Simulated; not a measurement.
**Single-point calculation, with input and output: Ga (charge +0.1)**

System: Ga (P2₁/m, 2 atoms in the cell, total charge +0.1).
Method: DFT PBE, scalar-relativistic, plane waves, PAW, no spin polarisation.

The structure derives from a Materials Project entry. Figures and captions count atoms from 1; the log counts them from 0 in places.

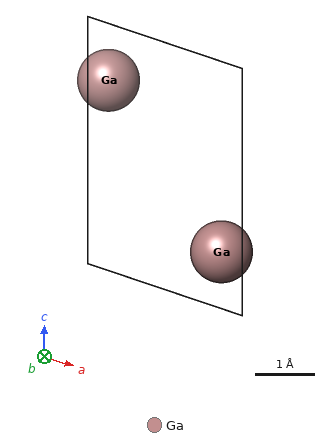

Figure 1. The structure as given in the input (ball-and-stick view of the cell of the calculation, along the b axis).

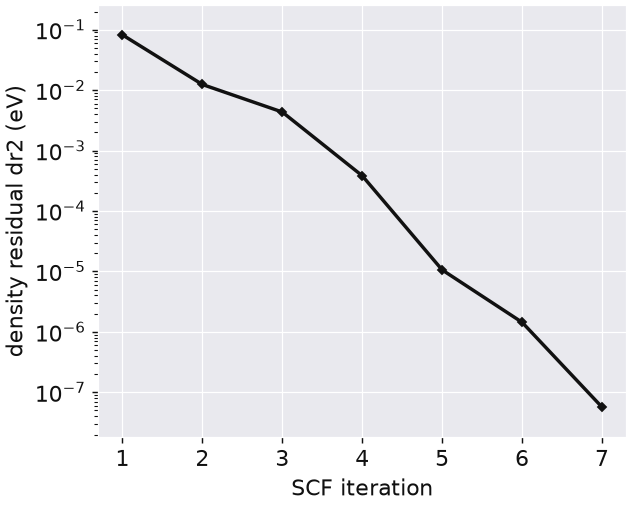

Figure 2. Convergence of the self-consistent field: density residual dr2 against the SCF iteration. The residual falls at every step.

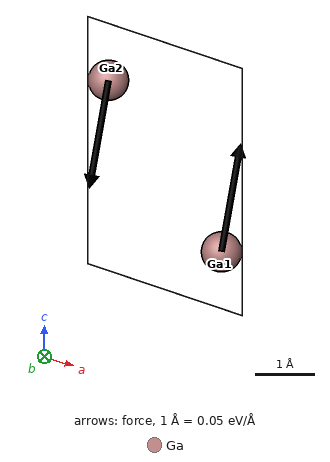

Figure 3. Forces on the atoms as black arrows (ball-and-stick view of the cell of the calculation, along the b axis; atoms are numbered from 1 in the order of the input). The largest act on Ga1, Ga2 (0.09 eV/Å). The geometry is not a stationary point of this energy.

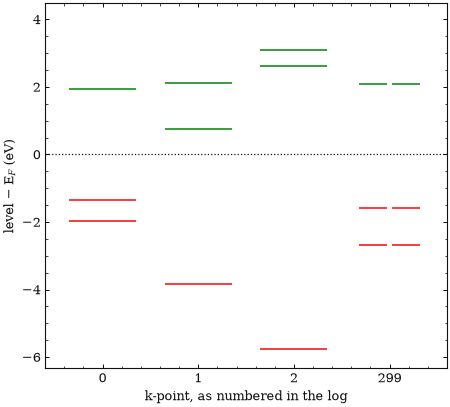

Figure 4. Kohn–Sham levels near the Fermi level (dotted) at the few k-points that the log prints; levels within 0.02 eV of each other stand side by side. The system is metallic on the full mesh.

These pictures come from the run below.

Input file
```yaml
crystal:
  lattice:
    - [2.7784220849, 0.0, 0.0]
    - [0.0, 3.28160879, 0.0]
    - [-1.3434310986, 0.0, 3.9902731763]
  atoms:
    - { symbol: Ga, position: [0.86540373, 0.25, 0.22983317] }
    - { symbol: Ga, position: [0.13459627, 0.75, 0.77016683] }
total_charge: 0.1
basis:
  ecutwfc: 500
  fft_grid_basis: typed
kpoints:
  mp_grid: { grid: [12, 10, 8] }
hamiltonian:
  xc: pbe
  pseudopotentials: { kind: paw }
scf:
  occupations: { method: gaussian, width: 0.05 }
output:
  forces: true
  stress: true
  eigenvalues: true
  bader: true
  write_density: true
  volumetric_format: npy
```

Launch command:
```bash
dft run input.yaml --threads 1 --pin off --max-ram 2560MiB --backend cpu --events-out ev --progress --plain --runs-dir out
```

Output
```
Engine: dft, aarch64-unknown-linux-gnu
Pseudopotentials: kind: paw
Pseudopotential: Ga, paw, valence charge 13, recommended cutoff 420 eV (normal), Ga.paw
Functional definition: PBE
  parameter kappa = 0.804
  parameter beta = 0.06672455060314922
  exchange = pbe_x(kappa = kappa, mu = beta*pi^2/3)
  correlation = pbe_c(beta = beta)
Crystal: 2 atoms, lattice volume = 36.382 Å³
Basis set: ecut = 500 eV, 905 PW (Γ), exchange–correlation on 48×48×64 points (8 copies of the dense FFT grid, shifted against one another)
Bands: 17, of which v1, the nominal top of the filled ones, is band 13 counted from 1 (12 counted from 0)
Symmetry: 4 space group operations
Space group: P21/m (ITA 11), of the structure as read, at distance tolerance 3.3e-5 Å
k-points: 300 of 960
Non-local potential: Ga, projectors of the file, l = 0: 2, l = 1: 2, l = 2: 3, l = 3: 1
PAW form: soft (Blöchl's): semilocal exchange-correlation on the pseudo side does not see the compensation charge
PAW one-centre angular grid: Ga, 590 points (default); XC on 64 Gauss nodes
Initial density: superposition of atomic densities (neutral atoms scaled as one to the charged cell's electrons: chi_scale 0, normalization atom), corrected by the library's trained network
Initial wavefunctions: pseudopotential atomic-orbital guess
Functional: x = pbe(κ = 0.804, μ = 0.2195149727645171), c = pbe(β = 0.06672455060314922)
SCF iter   1: F=—  HF=-7567.049460 eV  |F-HF|=—  |Δ(HF+E_count)|=         —  Δρ=2.07e-2  dr2=8.21e-2  ethr=1.77e-3  ⟨swp⟩=5.2  Hψ=24781  notcnv=0
preconditioner: auto → Kerker (q_TF=auto, 2.578 Å⁻¹)  [metal: Δε(μ)=0.006 eV  Ē_g=17.798 eV  σ=0.050 eV  W_gap=0.07  n_scr=12 (ndim 8)  ℏωp=31.3 eV  f_vac=0.000  D(μ)=0.79/eV (n_scr^D=4)]
SCF iter   2: F=—  HF=-7567.019276 eV  |F-HF|=—  |Δ(HF+E_count)|=   3.02e-2  Δρ=6.93e-3  dr2=1.24e-2  ethr=3.17e-4  ⟨swp⟩=2.4  Hψ=11872  notcnv=0  defer=72
SCF iter   3: F=—  HF=-7567.011966 eV  |F-HF|=—  |Δ(HF+E_count)|=   7.31e-3  Δρ=3.63e-3  dr2=4.34e-3  ethr=4.79e-5  ⟨swp⟩=2.0  Hψ=8988  notcnv=0  defer=72
SCF iter   4: F=—  HF=-7567.010802 eV  |F-HF|=—  |Δ(HF+E_count)|=   1.16e-3  Δρ=1.32e-3  dr2=3.83e-4  ethr=1.68e-5  ⟨swp⟩=2.0  Hψ=10045  notcnv=0  defer=72
SCF iter   5: F=—  HF=-7567.011142 eV  |F-HF|=—  |Δ(HF+E_count)|=   3.40e-4  Δρ=1.82e-4  dr2=1.06e-5  ethr=1.48e-6  ⟨swp⟩=2.0  Hψ=8956  notcnv=0  defer=72
SCF iter   6: F=—  HF=-7567.011142 eV  |F-HF|=—  |Δ(HF+E_count)|=   5.31e-7  Δρ=5.87e-5  dr2=1.44e-6  ethr=4.11e-8  ⟨swp⟩=2.0  Hψ=8132  notcnv=0  defer=72
SCF iter   7: F=-7567.011143 eV  HF=-7567.011143 eV  |F-HF|=1.66e-8  |Δ(HF+E_count)|=   3.54e-7  Δρ=1.23e-5  dr2=5.69e-8  ethr=3.86e-10  ⟨swp⟩=4.0  Hψ=21035  notcnv=0
SCF 1 converged in 7 iterations: F = -7567.011143 eV  dr2 = 5.69e-8
  greatest PAW one-centre occupation: 0.994 electrons in one spin orbital (limit 2), on the Ga atom at site 1 (counted from 0), in its partial waves of l = 2
SCF converged after 7 iterations
Free energy (F): -7567.011143 eV
Harris-Foulkes:  -7567.011143 eV  (|F-HF|=1.66e-8)
Internal energy: -7567.010152 eV  (E = F + TS)
E sigma→0 (E₀):  -7567.010647 eV
Entropy (-TS):   -0.000991 eV (-0.496 meV/atom)
Fermi energy:    10.079437 eV
--- Per-component energies (eV) ---
  E_band       = -62.204332
  E_kinetic    = 229.221110
  E_local      = -3564.521666  (includes V_loc(G=0)·N_el)
  E_nonlocal   = 845.432383
  E_hartree    = 1678.649741
  E_xc         = -138.043249
  E_vxc        = -115.487264  (∫ρ·V_xc dr)
  E_paw        = -3972.632766  (= ΣΔE_a)
  E_vpaw       = -814.147733  (= ΣTr[D̂ρ^β])
  E_aug_tail   = -0.000085  (compensation charges beyond the density's cutoff)
  E_ewald      = -2645.115619
  E_smearing   = -0.000991  (= −TS)
  E_closure    = -0.000000  (closes the sum)
  E_deformation_potential = 1.657483  (in the stress; not in F)
  Σ components = -7567.011143   (vs F -7567.011143, Δ=0.00e0)
--- Forces (eV/Å), atoms counted from 1 ---
  atom   1  Ga    -0.01401782     0.00000000     0.09296187
  atom   2  Ga     0.01401782    -0.00000000    -0.09296187
  max |Σ_I F_I| component: 0.00e0 eV/Å
--- Stress (GPa, compression-positive) ---
        2.886416       0.000000      -0.499636
        0.000000       3.713535      -0.000000
       -0.499636      -0.000000       5.031550
  P = ⅓ Tr σ = 3.8772 GPa (38.772 kbar)
--- Band table (eV; the first three rows and the last of 300) ---
  k-point 0: bands = ["-4.9952", "-4.9860", "-4.9297", "-4.9220", "-4.6647", "-4.6621", "-4.6075", "-4.5998", "-4.5973", "-4.4579", "-1.1994", "8.1231", "8.7445", "12.0199", "15.8137", "19.3767", "20.5398"]
  k-point 1: bands = ["-5.0001", "-4.9681", "-4.9484", "-4.8823", "-4.6859", "-4.6710", "-4.6081", "-4.5909", "-4.5846", "-4.4801", "-1.0528", "6.2331", "10.8199", "12.1913", "16.0288", "18.7391", "19.6936"]
  k-point 2: bands = ["-5.0263", "-4.9182", "-4.9167", "-4.8420", "-4.7156", "-4.6870", "-4.6401", "-4.5752", "-4.5508", "-4.5420", "-0.6129", "4.3192", "12.6966", "13.1681", "16.7812", "17.9155", "18.0031"]
  k-point 299: bands = ["-4.9466", "-4.9466", "-4.9070", "-4.9070", "-4.6694", "-4.6694", "-4.6128", "-4.6128", "-4.4844", "-4.4844", "7.3861", "7.3861", "8.4834", "8.4834", "12.1591", "12.1591", "14.6087"]
--- Bader charges: 2 sites ---
  site symbol  charge [e]  shift [e]
     0     Ga      0.0500     0.0000
     1     Ga      0.0500     0.0000
  estimated error of the sums over rays = 1.1e-4 e
```

Key numbers

| quantity | value |
| --- | --- |
| outcome | converged |
| space group (tolerance 0.01 Å) | P2₁/m (11) |
| electrons treated | 25.900 |
| free energy | −7567.0111 eV |
| Fermi energy | 10.079 eV |
| gap on the k-point mesh | none (metallic) |
| pressure | 3.88 GPa |
| largest force (length of the vector) | 0.094 eV/Å |
| hardware | 1 thread of Arm Neoverse V1, 112 GiB of memory available, shared host |
| wall time | 26 s |
| peak memory | 0.44 GiB |
